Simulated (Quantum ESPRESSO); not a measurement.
**Energy of MnRu along an even scaling of the cell**

System: MnRu (2 atoms in the cell).
Method: Kohn-Sham DFT of a periodic cell, PBEsol, GBRV 1.5 PBEsol, spin-polarised (Quantum ESPRESSO 7.5).

The 7 runs differ only in the geometry, by an even scaling of the cell at fixed fractional positions. The structure derives from a Materials Project entry.

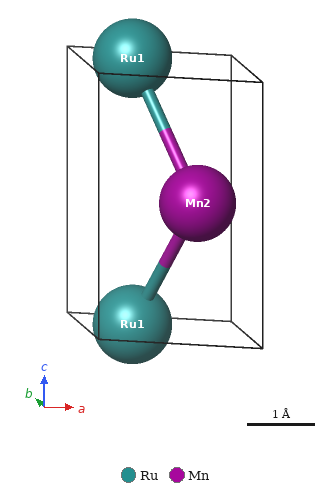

Figure 1. The structure of run 4 (ball-and-stick view of the cell of the calculation, seen slightly off an axis; atoms are numbered from 1 in the order of the input). An atom can appear more than once, as a periodic image.

### Input of run 4
```
&CONTROL
  calculation = 'scf'
  prefix = 'pwscf'
  outdir = './tmp'
  pseudo_dir = './pseudo'
  tstress = .true.
  disk_io = 'nowf'
/
&SYSTEM
  ibrav = 0
  nat = 2
  ntyp = 2
  ecutwfc = 45
  ecutrho = 360
  nbnd = 26
  occupations = 'smearing'
  smearing = 'fd'
  degauss = 0.00367493
  nspin = 2
  starting_magnetization(1) = 0.0625
  starting_magnetization(2) = 0.2667
/
&ELECTRONS
  conv_thr = 4d-10
  electron_maxstep = 120
  mixing_beta = 0.3
/
ATOMIC_SPECIES
Ru   101.0700 ru_pbesol_v1.2.uspp.F.UPF
Mn    54.9380 mn_pbesol_v1.5.uspp.F.UPF
CELL_PARAMETERS angstrom
   2.6252191426    0.0000000000    0.0000000000
  -1.3126095713    2.2735064680    0.0000000000
   0.0000000000    0.0000000000    4.0655071500
ATOMIC_POSITIONS crystal
Ru     0.3333333333    0.6666666667    0.0000000000
Mn     0.6666666667    0.3333333333    0.5000000000
K_POINTS automatic
12 12 7 0 0 0
```

Command:
```bash
OMP_NUM_THREADS=1 mpirun -n 2 pw.x -nk 2 -in pw.in > pw.out
```

Lattice vectors (Å) and fractional positions of run 4:
```
   2.625219    0.000000    0.000000
  -1.312610    2.273506    0.000000
   0.000000    0.000000    4.065507
Ru  0.333333  0.666667  0.000000
Mn  0.666667  0.333333  0.500000
```

Run 3 differs from it as follows:
```diff
-   2.6252191426    0.0000000000    0.0000000000
-  -1.3126095713    2.2735064680    0.0000000000
-   0.0000000000    0.0000000000    4.0655071500
+   2.6075996913    0.0000000000    0.0000000000
+  -1.3037998456    2.2582475756    0.0000000000
+   0.0000000000    0.0000000000    4.0382210450
```

### Results, with one run withheld

```tsv
run	volume per atom (Å³)	free energy per atom, from the lowest run given (meV)	pressure (GPa)
1	11.404	25.90	16.92
2	11.647	6.11	8.85
3	11.890	?	?
4	12.132	0.00	−4.78
5	12.375	11.34	−10.53
6	12.618	30.88	−15.65
7	12.860	57.75	−20.21
```

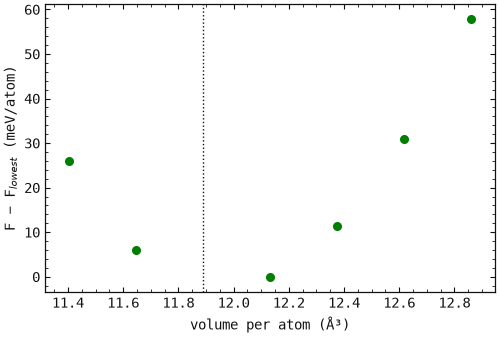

Figure 2. Free energy per atom of the runs given; the dotted line marks run 3.

What should run 3 give?

A cubic polynomial in V^(−2/3) (the Birch–Murnaghan form), fitted to the 6 runs given, misses them by at most 0.02 meV per atom. With x = V^(−2/3) − 0.18917 Å⁻², it reads F = 0.66188 − 3057.5 x + 7.3872e+05 x² + 1.0444e+06 x³ (meV per atom). At run 3 it gives −2.09 meV per atom, and the run itself gives −2.09. The slope of the fit gives a pressure −dF/dV of 1.88 GPa there, and the run prints 1.64 GPa. The two needn't agree exactly: the fit is approximate, and the printed stress is taken on a finite basis. The fit has its minimum at 11.958 Å³ per atom, where V d²F/dV² gives 325 GPa. Cell shape and fractional positions are held, so this is the stiffness under even scaling; the relaxed bulk modulus wasn't computed.

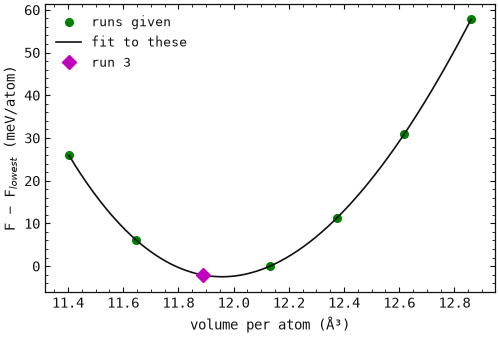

Figure 3. The fit and the withheld run.

### Some lines of the output (run 3)
```
[...]
     total energy              =    -405.32127965 Ry
     total energy              =    -405.32401279 Ry
     total energy              =    -405.32424107 Ry
     total energy              =    -405.32425353 Ry
     total energy              =    -405.32429135 Ry
     total energy              =    -405.32429237 Ry
     total energy              =    -405.32429240 Ry
     total energy              =    -405.32429241 Ry
     total energy              =    -405.32429246 Ry
     the Fermi energy is    22.5446 ev
!    total energy              =    -405.32429246 Ry
     The total energy is F=E-TS. E is the sum of the following terms:
     Computing stress (Cartesian axis) and pressure
          total   stress  (Ry/bohr**3)                   (kbar)     P=       16.42
```

Notes on the run: negative rho.

Timing: 7 timed runs behind this (PBEsol single point; inputs of 2 atoms) took 53 to 67 s of wall time each (median 59 s), on 2 MPI ranks of Intel Xeon Platinum 8259CL (Skylake/Cascade Lake). The hosts were shared with other jobs.
